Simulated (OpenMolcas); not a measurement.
# HF/ANO-RCC-VDZP (sfX2C) run of H2S (hydrogen sulfide)

What is the vertical ionisation energy of H2S (hydrogen sulfide) at HF/ANO-RCC-VDZP (sfX2C)? 

The results are computed with OpenMolcas 26.06.

**Experimental background.**

From NIST CCCBDB, for the gas: vertical ionisation energy 10.5 eV; dipole moment 0.97 D.

How close the calculation comes is told below.

### Step 1. The structure to begin with

The species is H2S (3 atoms), meant as a singlet with charge 0. SMILES: `S`. Geometry: relaxed at PBE0-D4/def2-TZVP.

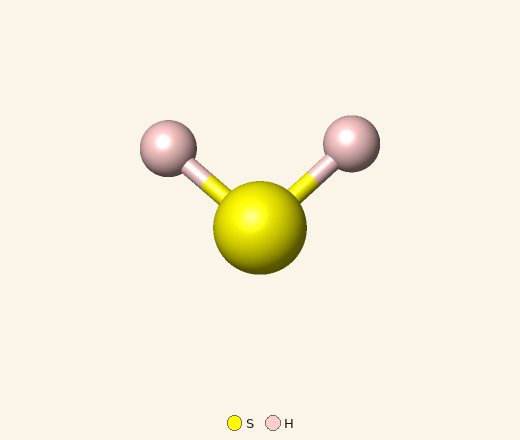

Viewed from a chosen angle; sulfur yellow, hydrogen pink.

### Step 2. A single-point energy at HF/ANO-RCC-VDZP (sfX2C)

The input, mol.xyz:

```xyz
3

S      0.495500    -0.280600     0.243900
H      0.097900     0.997700     0.162400
H     -0.593400    -0.717100    -0.406300
```

The input, job.inp:

```
* H2S Hartree-Fock

&GATEWAY
 Coord = mol.xyz
 Basis = ANO-RCC-VDZP
 Group = NoSym
 RX2C

&SEWARD
 Expert

&SCF
 PrOrbitals = 1 1
```

Command:

```sh
$ export MOLCAS_MEM=1860
$ pymolcas job.inp > job.log
```

What it wrote:

```text
--- Start Module: gateway ---
[...]
--- Stop Module: gateway /rc=_RC_ALL_IS_WELL_ ---
--- Start Module: seward ---
[...]
 ###    WARNING:  EXPERT option is ON!                                       ###
 ###############################################################################
               SEWARD will generate:
[...]
      Basis functions           28
--- Stop Module: seward /rc=_RC_ALL_IS_WELL_ ---
--- Start Module: scf ---
[...]
       Convergence after   9 Iterations
[...]
::    Total SCF energy                               -399.7927523969
[...]
      Total spin, S                                     0.0000000000
[...]
      Total electronic charge=   18.000000
      Total            charge=   -0.000000
[...]
      Dipole Moment (debye):
      Origin of the operator (angstrom)=    0.4514   -0.2556    0.2222
                   X= -8.7346E-01               Y=  4.9467E-01               Z= -4.2994E-01           Total=  1.0920E+00
      Quadrupole Moment (debye*angstrom):
[...]
--- Stop Module: scf /rc=_RC_ALL_IS_WELL_ ---
[...]
```

Run time: 1.9 s. Hardware: 1 thread of Arm Neoverse V2, shared host; peak memory 0.37 GiB.

### Step 3. The doublet cation

mol.xyz is that of step 2.

The input, job.input:

```
* H2S Hartree-Fock
&GATEWAY
Coord=mol.xyz
Basis=ANO-RCC-VDZP
Group=NoSym
RX2C
&SEWARD
Expert
&SCF
UHF
Charge=1
Spin=2
PrOrbitals=1 1
```

Command:

```sh
$ export MOLCAS_MEM=1860
$ pymolcas job.input > job.log
```

What it wrote:

```text
--- Start Module: gateway ---
[...]
--- Stop Module: gateway /rc=_RC_ALL_IS_WELL_ ---
--- Start Module: seward ---
[...]
 ###    WARNING:  EXPERT option is ON!                                       ###
 ###############################################################################
               SEWARD will generate:
[...]
      Basis functions           28
--- Stop Module: seward /rc=_RC_ALL_IS_WELL_ ---
--- Start Module: scf ---
[...]
       Convergence after  14 Iterations
[...]
::    Total SCF energy                               -399.4543848397
[...]
      Total spin, S                                     0.5072972689
[...]
      Total electronic charge=   17.000000
      Total            charge=    1.000000
[...]
      Dipole Moment (debye):
      Origin of the operator (angstrom)=    0.4514   -0.2556    0.2222
                   X= -1.2705E+00               Y=  7.1942E-01               Z= -6.2538E-01           Total=  1.5883E+00
      Center of Charge (angstrom)
[...]
--- Stop Module: scf /rc=_RC_ALL_IS_WELL_ ---
[...]
```

Wall time 2.1 s (1 thread of Arm Neoverse V2, shared host); peak memory 0.37 GiB.

### Step 4. Summary of results

Level: HF/ANO-RCC-VDZP (sfX2C).

| quantity | value |
| --- | --- |
| singlet H2S: total energy | -399.79275 Eh |
| singlet H2S: dipole moment | 1.09 D |
| singlet H2S: HOMO energy | -10.42 eV |
| singlet H2S: LUMO energy | 2.15 eV |
| singlet H2S: HOMO–LUMO gap | 12.57 eV |
| doublet cation: total energy | -399.45438 Eh |
| doublet cation: HOMO energy (highest over α and β) | -21.99 eV |
| doublet cation: LUMO energy (lowest over α and β) | -8.20 eV |
| doublet cation: ⟨S²⟩ | 0.765 |
| vertical ionisation energy (to the doublet cation) | 9.207 eV |

**Reading.** The vertical ionisation energy comes to 9.21 eV (212 kcal/mol). −ε(HOMO) before ionisation, 10.42 eV, is 1.21 eV above this ionisation energy. The measured vertical value is 10.50 eV (NIST CCCBDB): this level is 1.29 eV (12 %) too low. At HF/ANO-RCC-VDZP: Experiment gives 0.97 D for the dipole moment (NIST CCCBDB), so the computed value is 0.12 D (13 %) too high. Mulliken charges (doublet cation) run from +0.13 on H2 to +0.74 on S1.
